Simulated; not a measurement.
# How the atoms sit in SrBrF

SrBrF (space group P4/nmm, No. 129); a = 4.238 Å and c = 7.588 Å. The picture shows the structure after relaxing cell and atoms with PBE.

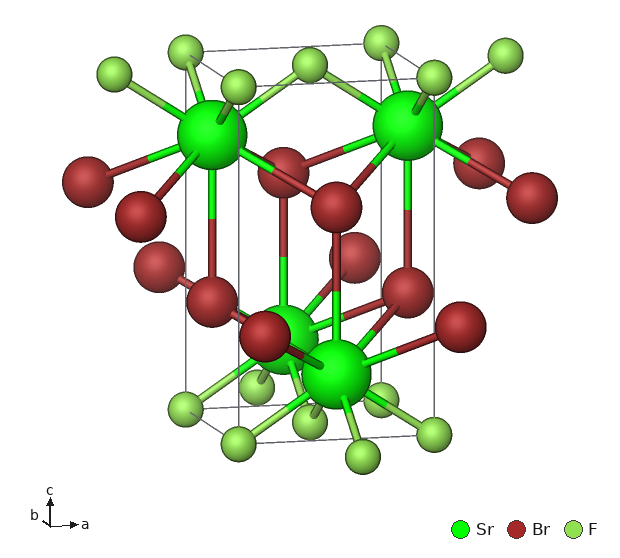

Thin lines mark the conventional cell. Atoms beyond the cell are drawn where they complete the neighbours of those inside.

Each Sr has five Br and four F neighbours, four at 2.53 Å and five at 3.25–3.55 Å, at the corners of a distorted tricapped trigonal prism. Each Br is bound to five Sr. Each F is bound to four Sr. The bonds link all atoms into one three-dimensional net.

With 2 formula units in a cell of 136.3 Å³ the density is 4.55 g/cm³. The structure is taken as given: this run doesn't tell whether it is the form that the compound takes at room conditions.

Measured cost: 18 s on 4 threads of Arm Neoverse V1, shared host (cell relaxation, PBE, SrBrF, 6 atoms, k-mesh 6×6×4, cutoff 420 eV).
